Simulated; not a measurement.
# Ag: an energy map of one atom, part 2 of 2

Aim: for Ag, map the energy of atom 1 (Ag) over a plane.

DFT r2SCAN, scalar-relativistic, plane waves, PAW.

**8. p = 0.450, q = 0.000**

input.yaml reads:

```yaml
crystal:
  lattice:
    - [2.9299980804, 0.0, 0.0]
    - [-1.4649990402, 2.5374527707, 0.0]
    - [0.0, 0.0, 4.79]
  atoms:
    - { symbol: Ag, position: [0.4220049345, 0.844009869, 0.25] }
    - { symbol: Ag, position: [0.6666666667, 0.3333333333, 0.75] }
basis:
  ecutwfc: 300.0
kpoints:
  mp_grid: { grid: [9, 9, 6] }
hamiltonian:
  xc: r2scan
scf:
  occupations: { method: gaussian, width: 0.15 }
output:
  forces: true
  stress: true
  eigenvalues: true
```

Launch:

```bash
$ dft run input.yaml --threads 1 --pin off --max-ram 1536MiB --backend cpu --events-out ev --progress --plain --runs-dir out
```

What it wrote, cut to the lines that bear on the results:

```text
[...]
SCF converged after 7 iterations
Free energy (F): -15207.540979 eV
[...]
E sigma→0 (E₀):  -15207.538534 eV
Entropy (-TS):   -0.004889 eV (-2.445 meV/atom)
Fermi energy:    16.452408 eV
[...]
--- Forces (eV/Å), atoms counted from 1 ---
  atom   1  Ag     0.00000000    -0.56289881     0.00000000
  atom   2  Ag     0.00000000     0.56289881     0.00000000
[...]
--- Stress (GPa, compression-positive) ---
       -5.401460       0.000000       0.000000
        0.000000      -1.543684       0.000000
        0.000000       0.000000       4.118538
  P = ⅓ Tr σ = -0.9422 GPa (-9.422 kbar)
--- Band table (eV; the first three rows and the last of 100) ---
  k-point 0: bands = ["-78.2487", "-78.2284", "-40.9582", "-40.8088", "-40.7773", "-40.7748", "-40.7738", "-40.7659", "8.7937", "9.9887", "10.9870", "11.4761", "11.5567", "11.5667", "11.7351", "11.8616", "12.4128", "12.5356", "13.1464", "16.2480", "19.9098", "32.2572", "33.6080"]
[...]
```

Wall time 9 s (1 thread of Arm Neoverse N1, shared host); peak memory 0.41 GiB.

**9. At p = -0.450, q = -0.225**

input.yaml, as its differences from that of step 8:

```diff
@@ -6,3 +6,3 @@
   atoms:
-    - { symbol: Ag, position: [0.4220049345, 0.844009869, 0.25] }
+    - { symbol: Ag, position: [0.2446617322, 0.4893234644, 0.2030271399] }
     - { symbol: Ag, position: [0.6666666667, 0.3333333333, 0.75] }
```

Launch:

```bash
$ dft run input.yaml --threads 1 --pin off --max-ram 1536MiB --backend cpu --events-out ev --progress --plain --runs-dir out
```

What it wrote, cut to the lines that bear on the results:

```text
[...]
SCF converged after 8 iterations
Free energy (F): -15207.460866 eV
[...]
E sigma→0 (E₀):  -15207.458339 eV
Entropy (-TS):   -0.005054 eV (-2.527 meV/atom)
Fermi energy:    16.529262 eV
[...]
--- Forces (eV/Å), atoms counted from 1 ---
  atom   1  Ag     0.00000000     0.22444196     1.38609099
  atom   2  Ag     0.00000000    -0.22444196    -1.38609099
[...]
--- Stress (GPa, compression-positive) ---
        1.693707       0.000000       0.000000
        0.000000      -4.652953       1.883479
        0.000000       1.883479       6.132657
  P = ⅓ Tr σ = 1.0578 GPa (10.578 kbar)
--- Band table (eV; the first three rows and the last of 140) ---
  k-point 0: bands = ["-78.2652", "-78.2400", "-40.9786", "-40.8445", "-40.7905", "-40.7828", "-40.7809", "-40.7737", "8.7573", "9.7913", "10.9440", "11.2969", "11.3535", "11.5942", "11.8389", "11.8759", "12.4423", "12.5889", "13.4416", "16.3361", "19.7370", "32.0572", "33.1885"]
[...]
```

Wall time 13 s (1 thread of Arm Neoverse N1, shared host); peak memory 0.42 GiB.

**10. Point p = -0.225, q = -0.450**

input.yaml, as its differences from that of step 9:

```diff
@@ -6,3 +6,3 @@
   atoms:
-    - { symbol: Ag, position: [0.2446617322, 0.4893234644, 0.2030271399] }
+    - { symbol: Ag, position: [0.2889975328, 0.5779950655, 0.1560542797] }
     - { symbol: Ag, position: [0.6666666667, 0.3333333333, 0.75] }
```

Launch:

```bash
$ dft run input.yaml --threads 1 --pin off --max-ram 1536MiB --backend cpu --events-out ev --progress --plain --runs-dir out
```

What it wrote, cut to the lines that bear on the results:

```text
[...]
SCF converged after 8 iterations
Free energy (F): -15207.038254 eV
[...]
E sigma→0 (E₀):  -15207.036697 eV
Entropy (-TS):   -0.003115 eV (-1.558 meV/atom)
Fermi energy:    16.709332 eV
[...]
--- Forces (eV/Å), atoms counted from 1 ---
  atom   1  Ag     0.00000000     0.44326939     3.17337180
  atom   2  Ag     0.00000000    -0.44326939    -3.17337180
[...]
--- Stress (GPa, compression-positive) ---
        9.253112       0.000000       0.000000
        0.000000       1.507497       3.735031
        0.000000       3.735031      18.983333
  P = ⅓ Tr σ = 9.9146 GPa (99.146 kbar)
--- Band table (eV; the first three rows and the last of 140) ---
  k-point 0: bands = ["-78.3256", "-78.2759", "-41.0834", "-40.9189", "-40.8511", "-40.8306", "-40.8104", "-40.7886", "8.6689", "9.4907", "10.9161", "10.9502", "11.0904", "11.1859", "11.7412", "12.0796", "12.4523", "12.8905", "13.5008", "16.6505", "19.3516", "32.0816", "34.1213"]
[...]
```

It took 13 s on 1 thread of Arm Neoverse N1, shared host; peak memory 0.42 GiB.

**11. At p = -0.225, q = 0.000**

input.yaml, as its differences from that of step 10:

```diff
@@ -6,3 +6,3 @@
   atoms:
-    - { symbol: Ag, position: [0.2889975328, 0.5779950655, 0.1560542797] }
+    - { symbol: Ag, position: [0.2889975328, 0.5779950655, 0.25] }
     - { symbol: Ag, position: [0.6666666667, 0.3333333333, 0.75] }
```

Launch:

```bash
$ dft run input.yaml --threads 1 --pin off --max-ram 1536MiB --backend cpu --events-out ev --progress --plain --runs-dir out
```

What it wrote, cut to the lines that bear on the results:

```text
[...]
SCF converged after 7 iterations
Free energy (F): -15207.640621 eV
[...]
E sigma→0 (E₀):  -15207.638512 eV
Entropy (-TS):   -0.004218 eV (-2.109 meV/atom)
Fermi energy:    16.430408 eV
[...]
--- Forces (eV/Å), atoms counted from 1 ---
  atom   1  Ag     0.00000000     0.13083830     0.00000000
  atom   2  Ag     0.00000000    -0.13083830     0.00000000
[...]
--- Stress (GPa, compression-positive) ---
       -2.417749       0.000000       0.000000
        0.000000      -4.722642       0.000000
        0.000000       0.000000      -1.301602
  P = ⅓ Tr σ = -2.8140 GPa (-28.140 kbar)
--- Band table (eV; the first three rows and the last of 100) ---
  k-point 0: bands = ["-78.2345", "-78.2195", "-40.9142", "-40.7983", "-40.7753", "-40.7664", "-40.7638", "-40.7633", "8.7874", "9.9162", "11.2296", "11.4129", "11.5424", "11.7273", "11.7515", "11.7780", "12.2932", "12.6882", "13.1783", "16.2225", "19.8461", "32.2916", "34.0614"]
[...]
```

It took 9 s on 1 thread of Arm Neoverse N1, shared host; peak memory 0.41 GiB.

**12. At p = 0.000, q = -0.225**

input.yaml, as its differences from that of step 11:

```diff
@@ -6,3 +6,3 @@
   atoms:
-    - { symbol: Ag, position: [0.2889975328, 0.5779950655, 0.25] }
+    - { symbol: Ag, position: [0.3333333333, 0.6666666667, 0.2030271399] }
     - { symbol: Ag, position: [0.6666666667, 0.3333333333, 0.75] }
```

Launch:

```bash
$ dft run input.yaml --threads 1 --pin off --max-ram 1536MiB --backend cpu --events-out ev --progress --plain --runs-dir out
```

What it wrote, cut to the lines that bear on the results:

```text
Warning: basis.ecutwfc = 300 eV is below the records' recommended 500 eV, and the density's cutoff is lower with it unless basis.ecutrho_ratio is high enough to keep the records' density cutoff: compare with a run at a higher cutoff
Warning: RAYON_NUM_THREADS=1 ignored (pool sized by the plan → 1); use --threads N
[...]
Pseudopotentials: kind: paw
Pseudopotential: Ag, paw, valence charge 19, recommended cutoff 500 eV (meta_gga), Ag.paw
Functional definition: r2SCAN
[...]
Crystal: 2 atoms, lattice volume = 35.612 Å³
Basis set: ecut = 300 eV, 391 PW (Γ), exchange–correlation on 72×72×120 points (64 copies of the dense FFT grid, shifted against one another)
Bands: 23, of which v1, the nominal top of the filled ones, is band 19 counted from 1 (18 counted from 0)
Symmetry: 12 space group operations
Space group: P-3m1 (ITA 164), of the structure as read, at distance tolerance 3.3e-5 Å
k-points: 62 of 486
[...]
SCF iter   1: F=—  HF=-15207.537351 eV  |F-HF|=—  |Δ(HF+E_count)|=         —  Δρ=1.13e-2  dr2=3.21e-2  dr2_τ=4.68e-3  ethr=1.77e-3  ⟨swp⟩=4.3  Hψ=5094  notcnv=0
[...]
SCF iter   8: F=-15207.537522 eV  HF=-15207.537522 eV  |F-HF|=9.40e-9  |Δ(HF+E_count)|=   2.02e-7  Δρ=5.47e-6  dr2=1.63e-8  dr2_τ=3.47e-10  ethr=2.63e-10  ⟨swp⟩=5.3  Hψ=5723  notcnv=0
[...]
SCF converged after 8 iterations
Free energy (F): -15207.537522 eV
[...]
E sigma→0 (E₀):  -15207.534915 eV
Entropy (-TS):   -0.005214 eV (-2.607 meV/atom)
Fermi energy:    16.562464 eV
[...]
--- Forces (eV/Å), atoms counted from 1 ---
  atom   1  Ag     0.00000000    -0.00000000     1.13634029
  atom   2  Ag    -0.00000000     0.00000000    -1.13634029
[...]
--- Stress (GPa, compression-positive) ---
       -1.620005      -0.000000       0.000000
       -0.000000      -1.620005      -0.000000
        0.000000      -0.000000       3.016786
  P = ⅓ Tr σ = -0.0744 GPa (-0.744 kbar)
--- Band table (eV; the first three rows and the last of 62) ---
  k-point 0: bands = ["-78.2509", "-78.2300", "-40.9414", "-40.8071", "-40.8071", "-40.7745", "-40.7745", "-40.7687", "8.7542", "9.8205", "11.3790", "11.3790", "11.4323", "11.5049", "11.5049", "12.0951", "12.0951", "13.0252", "13.0252", "16.3237", "19.6946", "32.3429", "34.4824"]
[...]
```

Run time: 6.2 s. Hardware: 1 thread of Arm Neoverse N1, shared host; peak memory 0.38 GiB.

**13. At p = 0.225, q = -0.450**

input.yaml, as its differences from that of step 12:

```diff
@@ -6,3 +6,3 @@
   atoms:
-    - { symbol: Ag, position: [0.3333333333, 0.6666666667, 0.2030271399] }
+    - { symbol: Ag, position: [0.3776691339, 0.7553382678, 0.1560542797] }
     - { symbol: Ag, position: [0.6666666667, 0.3333333333, 0.75] }
```

Launch:

```bash
$ dft run input.yaml --threads 1 --pin off --max-ram 1536MiB --backend cpu --events-out ev --progress --plain --runs-dir out
```

What it wrote, cut to the lines that bear on the results:

```text
[...]
SCF converged after 8 iterations
Free energy (F): -15207.011175 eV
[...]
E sigma→0 (E₀):  -15207.009698 eV
Entropy (-TS):   -0.002954 eV (-1.477 meV/atom)
Fermi energy:    16.713641 eV
[...]
--- Forces (eV/Å), atoms counted from 1 ---
  atom   1  Ag     0.00000000    -0.80338048     3.27976644
  atom   2  Ag     0.00000000     0.80338048    -3.27976644
[...]
--- Stress (GPa, compression-positive) ---
        1.699632       0.000000       0.000000
        0.000000       8.956353      -6.744127
        0.000000      -6.744127      20.039018
  P = ⅓ Tr σ = 10.2317 GPa (102.317 kbar)
--- Band table (eV; the first three rows and the last of 140) ---
  k-point 0: bands = ["-78.3279", "-78.2762", "-41.1044", "-40.9017", "-40.8568", "-40.8296", "-40.8237", "-40.7770", "8.6708", "9.4992", "10.7757", "11.0983", "11.1076", "11.1607", "11.7012", "12.0694", "12.4730", "12.9226", "13.4493", "16.6523", "19.3558", "32.0972", "34.2532"]
[...]
```

Wall time 13 s (1 thread of Arm Neoverse N1, shared host); peak memory 0.42 GiB.

**14. Results of the scan**

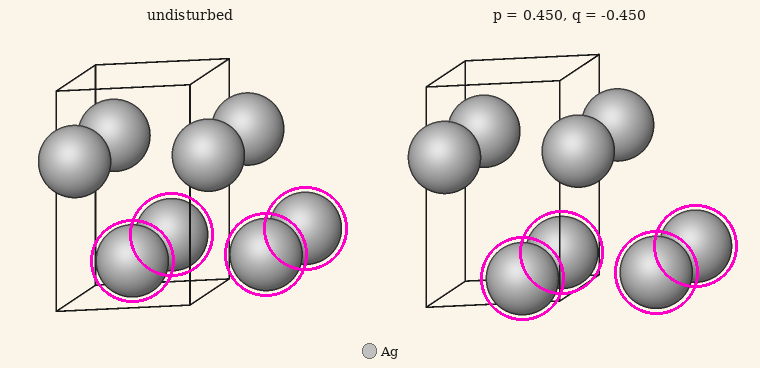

The undisturbed cell and the costliest point of the scan, at one scale, with neighbouring cells. Atom 1 and its images are ringed.

Energy above the undisturbed cell in eV/cell; points alike by symmetry are filled in, and a dash was not computed:

```csv
p \ q,-0.450,-0.225,0.000,0.225,0.450
-0.450,0.734,0.197,0.049,0.197,0.734
-0.225,0.620,–,0.017,–,0.620
0.000,0.563,0.120,0.000,0.120,0.563
0.225,0.647,–,–,–,0.647
0.450,0.946,–,0.117,–,0.946
```

Pressure in GPa:

```csv
p \ q,-0.450,-0.225,0.000,0.225,0.450
-0.450,11.2,1.1,-2.2,1.1,11.2
-0.225,9.9,–,-2.8,–,9.9
0.000,9.3,-0.1,-3.1,-0.1,9.3
0.225,10.2,–,–,–,10.2
0.450,13.7,–,-0.9,–,13.7
```

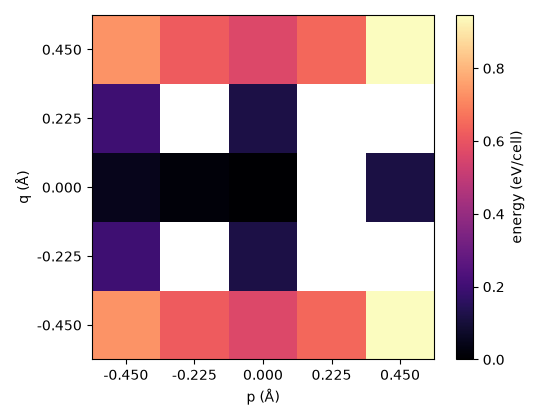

The energy map; blank cells were not computed.

**15. What came out**

This closing draws on all 2 parts.

```
                         quantity                                      value
                    highest point  0.946 eV/cell at (p, q) = (0.450, -0.450)
lowest point away from the origin           0.017 eV/cell at (-0.225, 0.000)
```

What this shows: Cutoff, mesh or smearing here differ from converged choices, so read the numbers with care. The undisturbed cell is the lowest computed point. The settings are coarse, so take the values as rough.
